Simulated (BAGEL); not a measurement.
# C2H4O (acetaldehyde): HF/6-31G(d) (density fitting with cc-pvqz-jkfit, spherical functions)

Aim: the vertical ionisation energy of C2H4O (acetaldehyde) at HF/6-31G* (density fitting with cc-pvqz-jkfit, spherical functions), from 2 runs. 

The calculation is run with BAGEL 1.2.2.

**The experiment to reproduce.**

NIST CCCBDB quotes, for the gas: dipole moment 2.69 D.

How close the calculation comes is told below.

## Step 1: The molecule

The species is C2H4O (7 atoms), meant as a singlet with charge 0. SMILES: `CC=O`. Geometry: relaxed at PBE0-D4/def2-TZVP.

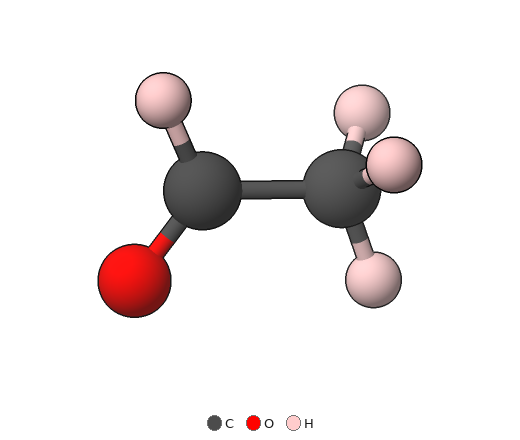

The structure, seen from a chosen angle (carbon dark grey, oxygen red, hydrogen pink).

## Step 2: A single-point energy at HF/6-31G(d) (density fitting with cc-pvqz-jkfit, spherical functions)

File job.json:

```json
{ "bagel": [

{
  "title": "molecule",
  "basis": "6-31gs.json",
  "df_basis": "cc-pvqz-jkfit",
  "angstrom": true,
  "geometry": [
    { "atom": "C", "xyz": [      -0.499870,       0.318980,      -0.256180 ] },
    { "atom": "C", "xyz": [       0.667960,      -0.423170,       0.307880 ] },
    { "atom": "O", "xyz": [       1.559240,      -0.892950,      -0.343730 ] },
    { "atom": "H", "xyz": [      -1.426940,      -0.181110,       0.041630 ] },
    { "atom": "H", "xyz": [      -0.436060,       0.378160,      -1.341720 ] },
    { "atom": "H", "xyz": [      -0.535360,       1.324010,       0.176110 ] },
    { "atom": "H", "xyz": [       0.671030,      -0.523920,       1.416030 ] }
  ]
},

{ "title": "hf" },

{ "title": "print", "file": "orbitals.molden", "orbitals": true }

]}
```

The basis set 6-31G* is read from a file made from the Basis Set Exchange's data (not shown).

Command:

```sh
$ BAGEL_NUM_THREADS=1 BAGEL job.json > job.out
```

Standard output:

```text
* using 1 threads per process

  ===============================================================
  ===============================================================

  *** Geometry ***

  { "atom" : "C", "xyz" : [     -0.944617,      0.602785,     -0.484110 ] },
  { "atom" : "C", "xyz" : [      1.262261,     -0.799675,      0.581809 ] },
  { "atom" : "O", "xyz" : [      2.946537,     -1.687431,     -0.649556 ] },
  { "atom" : "H", "xyz" : [     -2.696526,     -0.342248,      0.078669 ] },
  { "atom" : "H", "xyz" : [     -0.824034,      0.714619,     -2.535483 ] },
  { "atom" : "H", "xyz" : [     -1.011684,      2.502016,      0.332800 ] },
  { "atom" : "H", "xyz" : [      1.268063,     -0.990065,      2.675909 ] },

  Number of auxiliary basis functions:      522

  Since a DF basis is specified, we compute 2- and 3-index integrals:
    o Being stored without compression. Storage requirement is 0.010 GB

  Number of basis functions:       50
  Number of electrons      :       24

    * METHOD: MOLECULE                             0.19

  *** RHF ***

  === Nuclear Repulsion ===
    69.9981840629

      * DIIS with orbital gradients will be used.

  === RHF iteration (6-31gs.json) ===
      0       -152.73009580          0.02999618           0.02
      1       -152.82530067          0.02328224           0.02
      2       -152.91178644          0.00293793           0.02
      3       -152.91410472          0.00099219           0.02
      4       -152.91440755          0.00032256           0.02
      5       -152.91447589          0.00010689           0.02
      6       -152.91448170          0.00002837           0.02
      7       -152.91448202          0.00000900           0.02
      8       -152.91448204          0.00000209           0.02
      9       -152.91448204          0.00000079           0.02
     10       -152.91448204          0.00000026           0.02
     11       -152.91448204          0.00000007           0.02
     12       -152.91448204          0.00000003           0.02
     13       -152.91448204          0.00000001           0.02
     14       -152.91448204          0.00000000           0.02
    * SCF iteration converged.

    * Permanent dipole moment:
           (    0.957995,    -0.522045,    -0.508848) a.u.

    * METHOD: HF                                   0.38

    * METHOD: PRINT                                0.00

  ===============================================================
```

Wall time 0.74 s (1 thread of Arm Neoverse V2, shared host).

## Step 3: The doublet cation at the same level

File hf.json:

```json
{ "bagel" : [

{
  "title" : "molecule",
  "basis" : "6-31gs.json",
  "df_basis" : "cc-pvqz-jkfit",
  "angstrom" : true,
  "geometry" : [
    { "atom" : "C", "xyz" : [   -0.499870,    0.318980,   -0.256180 ] },
    { "atom" : "C", "xyz" : [    0.667960,   -0.423170,    0.307880 ] },
    { "atom" : "O", "xyz" : [    1.559240,   -0.892950,   -0.343730 ] },
    { "atom" : "H", "xyz" : [   -1.426940,   -0.181110,    0.041630 ] },
    { "atom" : "H", "xyz" : [   -0.436060,    0.378160,   -1.341720 ] },
    { "atom" : "H", "xyz" : [   -0.535360,    1.324010,    0.176110 ] },
    { "atom" : "H", "xyz" : [    0.671030,   -0.523920,    1.416030 ] }
  ]
},
{
  "title" : "uhf",
  "charge" : 1,
  "nopen" : 1
},
{
  "title" : "print",
  "file" : "orbitals.molden",
  "orbitals" : true
}

]}
```

The basis set 6-31G* is read from a file made from the Basis Set Exchange's data (not shown).

Command:

```sh
$ BAGEL_NUM_THREADS=1 BAGEL hf.json > hf.out
```

Standard output:

```text
* using 1 threads per process

  ===============================================================
  ===============================================================

  *** Geometry ***

  { "atom" : "C", "xyz" : [     -0.944617,      0.602785,     -0.484110 ] },
  { "atom" : "C", "xyz" : [      1.262261,     -0.799675,      0.581809 ] },
  { "atom" : "O", "xyz" : [      2.946537,     -1.687431,     -0.649556 ] },
  { "atom" : "H", "xyz" : [     -2.696526,     -0.342248,      0.078669 ] },
  { "atom" : "H", "xyz" : [     -0.824034,      0.714619,     -2.535483 ] },
  { "atom" : "H", "xyz" : [     -1.011684,      2.502016,      0.332800 ] },
  { "atom" : "H", "xyz" : [      1.268063,     -0.990065,      2.675909 ] },

  Number of auxiliary basis functions:      522

  Since a DF basis is specified, we compute 2- and 3-index integrals:
    o Being stored without compression. Storage requirement is 0.010 GB

  Number of basis functions:       50
  Number of electrons      :       24

    * METHOD: MOLECULE                             0.19

  *** Open-shell HF ***

  === Nuclear Repulsion ===
    69.9981840629

      * DIIS with orbital gradients will be used.

  === UHF iteration (6-31gs.json) ===
      0       -152.36593716          0.05782609           0.05
      1       -152.44025205          0.05559022           0.04
      2       -152.48134025          0.04528863           0.04
      3       -152.57404889          0.00605682           0.04
      4       -152.58444396          0.00356676           0.04
      5       -152.58899121          0.00138899           0.05
      6       -152.58967088          0.00032018           0.04
      7       -152.58972020          0.00012732           0.05
      8       -152.58974161          0.00006443           0.04
      9       -152.58975129          0.00003056           0.04
     10       -152.58975705          0.00002181           0.04
     11       -152.58976221          0.00001228           0.04
     12       -152.58976367          0.00000460           0.05
     13       -152.58976386          0.00000202           0.04
     14       -152.58976389          0.00000145           0.04
     15       -152.58976391          0.00000080           0.04
     16       -152.58976392          0.00000056           0.04
     17       -152.58976392          0.00000026           0.04
     18       -152.58976392          0.00000015           0.04
     19       -152.58976392          0.00000009           0.04
     20       -152.58976392          0.00000005           0.04
     21       -152.58976392          0.00000004           0.04
     22       -152.58976392          0.00000002           0.04
     23       -152.58976392          0.00000001           0.04
     24       -152.58976392          0.00000001           0.04
    * SCF iteration converged.

    * S^2 (UHF) is 0.7769

    * Permanent dipole moment:
           (    0.405582,    -0.174348,    -0.738015) a.u.

    * METHOD: UHF                                  1.16

    * METHOD: PRINT                                0.00

  ===============================================================
```

Run time: 1.5 s. Hardware: 1 thread of Arm Neoverse V2, shared host.

## Step 4: Outcome

At HF/6-31G* (density fitting with cc-pvqz-jkfit, spherical functions):

| quantity | value |
| --- | --- |
| singlet C2H4O: total energy | -152.91448 Eh |
| singlet C2H4O: dipole moment | 3.06 D |
| singlet C2H4O: HOMO energy | -11.46 eV |
| singlet C2H4O: LUMO energy | 4.33 eV |
| singlet C2H4O: HOMO–LUMO gap | 15.79 eV |
| doublet cation: total energy | -152.58976 Eh |
| doublet cation: ⟨S²⟩ | 0.777 |
| vertical ionisation energy (to the doublet cation) | 8.836 eV |

In words: The vertical ionisation energy comes to 8.84 eV (204 kcal/mol). −ε(HOMO) before ionisation, 11.46 eV, is 2.62 eV above this ionisation energy. At HF/6-31G*: Experiment gives 2.69 D for the dipole moment (NIST CCCBDB), so the computed value is 0.37 D (14 %) too high.
